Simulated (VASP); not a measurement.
## TiOs: cell size against the level of theory

How close do the usual functionals, with and without dispersion, come to the cell of TiOs? The levels: PBEsol, LDA, PBE, r2SCAN and PBEsol + D3(BJ). The start is a cell from a database of measured crystal structures.

Calculated with VASP 6.6.1; PBEsol; plane waves and PAW (Ti_sv, Os), in the first sound run; inputs show where later runs differ.

### 1. Starting point

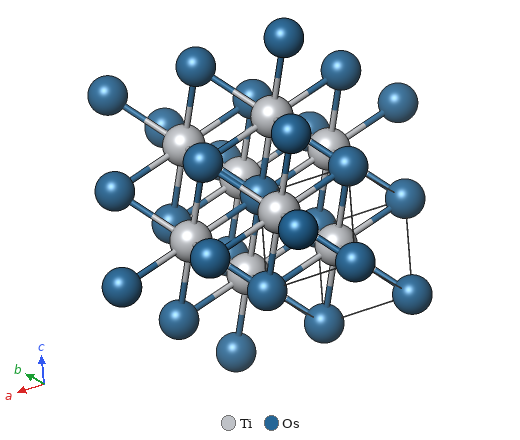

The cell as given, from a free direction (titanium light grey, osmium blue). 2×2×2 cells are drawn. Some periodic images of atoms are drawn too.

As a file:

```xyz
2
Lattice="3.0800 0.0000 0.0000 0.0000 3.0800 0.0000 0.0000 0.0000 3.0800" Properties=species:S:1:pos:R:3 pbc="T T T"
Ti    1.5400    1.5400    1.5400
Os    0.0000    0.0000    0.0000
```

### 2. Relaxation with PBEsol

The start need not lie at this functional's minimum. ISIF = 3 frees volume, shape and positions, and EDIFFG sets the threshold on forces and stress at which the search stops. PBEsol restores the gradient expansion of exchange and is tuned for the cells of solids.

INCAR reads:

```
SYSTEM = TiOs
PREC = Accurate
ENCUT = 520
EDIFF = 1E-06
NELM = 100
ISMEAR = -1
SIGMA = 0.05
LREAL = .FALSE.
ALGO = Normal
GGA = PS
NBANDS = 16
LASPH = .TRUE.
LORBIT = 11
LWAVE = .FALSE.
LCHARG = .FALSE.
KPAR = 2
IBRION = 2
NSW = 60
ISIF = 3
EDIFFG = -0.01
```

POSCAR reads:

```
TiOs
1.0
    3.0800000000      0.0000000000      0.0000000000
    0.0000000000      3.0800000000      0.0000000000
    0.0000000000      0.0000000000      3.0800000000
Ti Os
1 1
Direct
    0.5000000000      0.5000000000      0.5000000000
    0.0000000000      0.0000000000      0.0000000000
```

KPOINTS reads:

```
Automatic mesh
0
Gamma
6 6 6
0 0 0
```

The projector-augmented-wave data sets are Ti_sv and Os (PBE family, release 64).

On the command line:

```bash
> mpirun -np 2 vasp_std
```

Log:

```text
[banner, memory and clock lines left out]
running    2 mpi-ranks, on    1 nodes
 distrk:  each k-point on    1 cores,    2 groups
 distr:  one band on    1 cores,    1 groups

 POSCAR found type information on POSCAR TiOs
 POSCAR found :  2 types and       2 ions
|                                                                             |
|               ----> ADVICE to this user running VASP <----                  |
|                                                                             |
|     You enforced a specific xc type in the INCAR file but a different       |
|     [... a line on the potential file left out ...]
|     I HOPE YOU KNOW WHAT YOU ARE DOING!                                     |
|                                                                             |

 LDA part: xc-table for (Slater+PW92), standard interpolation
 POSCAR, INCAR and KPOINTS ok, starting setup
 FFT: planning ... GRIDC
 FFT: planning ... GRID_SOFT
 FFT: planning ... GRID
 WAVECAR not read
 entering main loop
       N       E                     dE             d eps       ncg     rms          rms(c)
DAV:   1     0.172444173255E+03    0.17244E+03   -0.10581E+04   656   0.142E+03
DAV:   2    -0.934871590588E+01   -0.18179E+03   -0.17649E+03   720   0.411E+02
DAV:   3    -0.236691950397E+02   -0.14320E+02   -0.14145E+02  1024   0.102E+02
DAV:   4    -0.242181896098E+02   -0.54899E+00   -0.54853E+00   736   0.160E+01
DAV:   5    -0.242390407407E+02   -0.20851E-01   -0.20851E-01   896   0.247E+00    0.162E+01
DAV:   6    -0.226840572474E+02    0.15550E+01   -0.96278E+00   728   0.336E+01    0.995E+00
DAV:   7    -0.222325630285E+02    0.45149E+00   -0.52406E+00   888   0.184E+01    0.424E+00
DAV:   8    -0.220014974174E+02    0.23107E+00   -0.11573E+00   752   0.109E+01    0.127E+00
DAV:   9    -0.220009231159E+02    0.57430E-03   -0.64272E-02   728   0.335E+00    0.356E-01
DAV:  10    -0.220018499537E+02   -0.92684E-03   -0.35573E-03   904   0.524E-01    0.172E-01
DAV:  11    -0.220019758153E+02   -0.12586E-03   -0.43624E-04   728   0.197E-01    0.469E-02
DAV:  12    -0.220019502247E+02    0.25591E-04   -0.73632E-05   856   0.793E-02    0.128E-02
DAV:  13    -0.220019512226E+02   -0.99793E-06   -0.78815E-06   656   0.275E-02
   1 F= -.22001951E+02 E0= -.21999917E+02  d E =-.220020E+02
 curvature:   0.00 expect dE= 0.000E+00 dE for cont linesearch  0.000E+00
 trial: gam= 0.00000 g(F)=  0.000E+00 g(S)=  0.536E-01 ort = 0.000E+00 (trialstep = 0.100E+01)
 search vector abs. value=  0.536E-01
 bond charge predicted
       N       E                     dE             d eps       ncg     rms          rms(c)
DAV:   1    -0.226581749198E+02   -0.65622E+00   -0.17926E+01   664   0.521E+01    0.845E+00
DAV:   2    -0.220938424102E+02    0.56433E+00   -0.28642E+00   752   0.213E+01    0.355E+00
DAV:   3    -0.219974340443E+02    0.96408E-01   -0.14352E+00   840   0.916E+00    0.221E+00
DAV:   4    -0.219357547209E+02    0.61679E-01   -0.41411E-01   744   0.663E+00    0.772E-01
DAV:   5    -0.219480531368E+02   -0.12298E-01   -0.39578E-02   784   0.163E+00    0.336E-01
DAV:   6    -0.219535526896E+02   -0.54996E-02   -0.96134E-03   968   0.441E-01    0.318E-01
DAV:   7    -0.219571319093E+02   -0.35792E-02   -0.30503E-03   792   0.426E-01    0.172E-01
DAV:   8    -0.219587805929E+02   -0.16487E-02   -0.41776E-03   992   0.276E-01    0.513E-02
DAV:   9    -0.219588449023E+02   -0.64309E-04   -0.13905E-04   760   0.615E-02    0.456E-02
DAV:  10    -0.219588893239E+02   -0.44422E-04   -0.90700E-05   960   0.562E-02    0.220E-02
DAV:  11    -0.219588909994E+02   -0.16754E-05   -0.11325E-05   656   0.264E-02    0.651E-03
DAV:  12    -0.219588908625E+02    0.13681E-06   -0.54021E-07   384   0.726E-03
   2 F= -.21958891E+02 E0= -.21956859E+02  d E =0.430604E-01
 trial-energy change:    0.043060  1 .order    0.044943   -0.053551    0.143436
 step:   0.2835(harm=  0.2718)  dis= 0.00000  next Energy=   -22.009585 (dE=-0.763E-02)
 bond charge predicted
       N       E                     dE             d eps       ncg     rms          rms(c)
DAV:   1    -0.223866553108E+02   -0.42776E+00   -0.93736E+00   656   0.393E+01    0.630E+00
DAV:   2    -0.221450080530E+02    0.24165E+00   -0.26503E+00   784   0.189E+01    0.300E+00
DAV:   3    -0.220164015022E+02    0.12861E+00   -0.10300E+00   848   0.796E+00    0.138E+00
DAV:   4    -0.219973854950E+02    0.19016E-01   -0.20168E-01   816   0.438E+00    0.501E-01
DAV:   5    -0.220031122454E+02   -0.57268E-02   -0.14480E-02   768   0.107E+00    0.282E-01
DAV:   6    -0.220067372160E+02   -0.36250E-02   -0.55592E-03  1016   0.303E-01    0.255E-01
DAV:   7    -0.220072661701E+02   -0.52895E-03   -0.11690E-04   656   0.904E-02    0.224E-01
DAV:   8    -0.220095965135E+02   -0.23303E-02   -0.48388E-03   888   0.477E-01    0.459E-02
DAV:   9    -0.220096383955E+02   -0.41882E-04   -0.89522E-04   720   0.175E-01    0.534E-02
DAV:  10    -0.220096761482E+02   -0.37753E-04   -0.90384E-05   864   0.685E-02    0.261E-02
DAV:  11    -0.220096800102E+02   -0.38620E-05   -0.18416E-05   784   0.306E-02    0.982E-03
DAV:  12    -0.220096795246E+02    0.48551E-06   -0.84349E-07   464   0.872E-03
   3 F= -.22009680E+02 E0= -.22007688E+02  d E =-.772830E-02
 curvature:  -0.14 expect dE=-0.152E-05 dE for cont linesearch -0.152E-05
 trial: gam=-0.01422 g(F)=  0.415E-67 g(S)=  0.112E-04 ort = 0.773E-03 (trialstep = 0.857E+00)
 search vector abs. value=  0.242E-08
 reached required accuracy - stopping structural energy minimisation
```

Wall time 33 s (2 MPI ranks of AMD EPYC 7R43, shared host); peak memory 0.22 GiB; 62 s of CPU time.

Lines that name or quote the potential files are left out of all logs, and their timing lines are given in words.

Parts of OUTCAR (step 2):

```text
ion  position               nearest neighbor table
   1  0.500  0.500  0.500-   2 2.67   2 2.67   2 2.67   2 2.67   2 2.67   2 2.67   2 2.67   2 2.67

  LATTYP: Found a simple cubic cell.
 ALAT       =     3.0800000000

 Subroutine GETGRP returns: Found 48 space group operations
 (whereof 48 operations were pure point group operations)

The static configuration has the point symmetry O_h .

 Found     20 irreducible k-points:

   k-points           NKPTS =     20   k-points in BZ     NKDIM =     20   number of bands    NBANDS=     16

   dimension x,y,z NGX =    24 NGY =   24 NGZ =   24
   dimension x,y,z NGXF=    48 NGYF=   48 NGZF=   48

   ENCUT  =  520.0 eV  38.22 Ry    6.18 a.u.   5.73  5.73  5.73*2*pi/ulx,y,z

   NELECT =      20.0000    total number of electrons

 k-points in reciprocal lattice and weights: Automatic mesh
   0.00000000  0.00000000  0.00000000       0.005
   0.16666667  0.00000000  0.00000000       0.028
   0.33333333  0.00000000  0.00000000       0.028
   0.50000000  0.00000000  0.00000000       0.014
   0.16666667  0.16666667  0.00000000       0.056
   0.33333333  0.16666667  0.00000000       0.111
   0.50000000  0.16666667  0.00000000       0.056
   0.33333333  0.33333333  0.00000000       0.056
   0.50000000  0.33333333  0.00000000       0.056
[...]
0.50000000  0.50000000  0.33333333       0.028
   0.50000000  0.50000000  0.50000000       0.005

 average (electrostatic) potential at core
       1 -71.1979       2 -42.3569

 E-fermi :   9.5769

 k-point     1 :       0.0000    0.0000    0.0000
  band No.  band energies     occupation
    ...
      6       4.0645      2.00000
      7       4.0646      2.00000
      8       8.1230      2.00000
      9       8.1230      2.00000
     10       8.1230      2.00000
     11      11.3774      0.00000
     12      11.3774      0.00000
     13      13.2708      0.00000
     14      13.2708      0.00000
     15      13.2709      0.00000
    ...

 k-point     2 :       0.1667    0.0000    0.0000
  band No.  band energies     occupation
    ...
      6       4.3530      2.00000
      7       4.5189      2.00000
      8       8.0198      2.00000
      9       8.0198      2.00000
     10       8.3468      2.00000
     11      10.7807      0.00000
     12      11.5840      0.00000
     13      12.1898      0.00000
     14      12.1898      0.00000
     15      12.9115      0.00000
    ...

 k-point     3 :       0.3333    0.0000    0.0000
  band No.  band energies     occupation
    ...
      7       5.5184      2.00000
      8       7.8585      2.00000
      9       7.8585      2.00000
     10       8.9278      2.00000
     11       9.4448      1.86699
     12      10.7518      0.00000
     13      10.7518      0.00000
     14      11.8599      0.00000
     15      12.0682      0.00000
     16      14.0337      0.00000

  Total       -0.0124159     -0.0124159     -0.0124159     -0.0000000     -0.0000000     -0.0000000
  in kB       -0.6929825     -0.6929825     -0.6929825     -0.0000000     -0.0000000     -0.0000000
  external PRESSURE =      -0.6929825 kB  Pullay stress =       0.0000000 kB

  energy-cutoff  :      520.00
  volume of cell :       28.71
      direct lattice vectors                 reciprocal lattice vectors
     3.061881628  0.000000000  0.000000000     0.326596558 -0.000000000  0.000000000
     0.000000000  3.061881628  0.000000000    -0.000000000  0.326596558 -0.000000000
    -0.000000000  0.000000000  3.061881628     0.000000000 -0.000000000  0.326596558

 POSITION                                       TOTAL-FORCE (eV/Angst)
 -----------------------------------------------------------------------------------
      1.53094      1.53094      1.53094         0.000000      0.000000      0.000000
      0.00000      0.00000      0.00000        -0.000000      0.000000      0.000000
 -----------------------------------------------------------------------------------
    total drift:                                0.000000      0.000000     -0.000000

  FREE ENERGIE OF THE ION-ELECTRON SYSTEM (eV)
  ---------------------------------------------------
  free  energy   TOTEN  =       -22.0096795246 eV

  energy  without entropy=      -22.0056962539  energy(sigma->0) =      -22.00768789

 reached required accuracy - stopping structural energy minimisation

 total charge
# of ion       s       p       d       tot
------------------------------------------
    1        2.253   6.242   1.914  10.409
    2        0.681   0.632   6.070   7.383
--------------------------------------------------
tot          2.934   6.874   7.984  17.793

[... 3 further parts left out ...]
```

The k-mesh is coarse for a metal. The PAW data sets were made with PBE, which is usual practice but a small mismatch for other functionals. The run keeps the 48 symmetry operations of its start, so it cannot find a distortion of lower symmetry.

The steps of the relaxation:

| step | energy less that of the first step (eV) | largest force (eV/Å) | pressure (GPa) | volume (Å³) |
| --- | --- | --- | --- | --- |
| 1 | 0.0000 | 0.0000 | -4.72 | 29.22 |
| 2 | 0.0431 | 0.0000 | 13.46 | 27.44 |
| 3 | -0.0077 | 0.0000 | -0.07 | 28.71 |

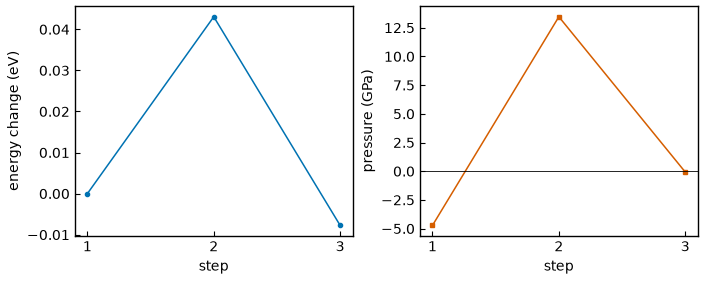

Energy and pressure along the relaxation.

| conventional cell, symmetrised | before | after | change |
| --- | --- | --- | --- |
| a (Å) | 3.080 | 3.062 | -0.6 % |
| b (Å) | 3.080 | 3.062 | -0.6 % |
| c (Å) | 3.080 | 3.062 | -0.6 % |
| volume (Å³/atom) | 14.61 | 14.35 | -1.8 % |

Final coordinates:

```xyz
2
Lattice="3.0619 0.0000 0.0000 0.0000 3.0619 0.0000 0.0000 0.0000 3.0619" Properties=species:S:1:pos:R:3 pbc="T T T"
Ti    1.5309    1.5309    1.5309
Os    0.0000    0.0000    0.0000
```

This step gave:

* electrons: 20
* bands: 16
* irreducible k-points: 20
* symmetry operations: 48
* free energy (TOTEN): -22.01 eV
* energy at zero smearing: -22.01 eV
* Fermi energy: 9.577 eV
* pressure: -0.06930 GPa
* metallic: yes
* SCF cycles over all ionic steps: 37

It ends with forces that vanish by symmetry and a pressure of -0.07 GPa. The volume lies -1.8 % from that of the database's start, which holds the thermal and zero-point expansion of its experiment. The conventional cell has a = 3.062 Å.

(Continued in part 2 of 3.)

[Lines on the potential files, build, host, timing and source positions are cut from VASP's logs without a mark.]

[Logs are printed without paths, hosts, clocks, repeated set-up lines and the standing remarks that a program may print on its own settings, such as how far it seeks lower states.]

[Hosts, paths, dates, database ids (printed as entryN), source tags and the programs' standing remarks are cut or masked in the printed files.]

[A measured line is paired with the nearest computed mode of its activity, which favours agreement.]

[In band tables of VASP the shares of atoms and orbitals are scaled to a sum of 1 inside the atoms' spheres.]
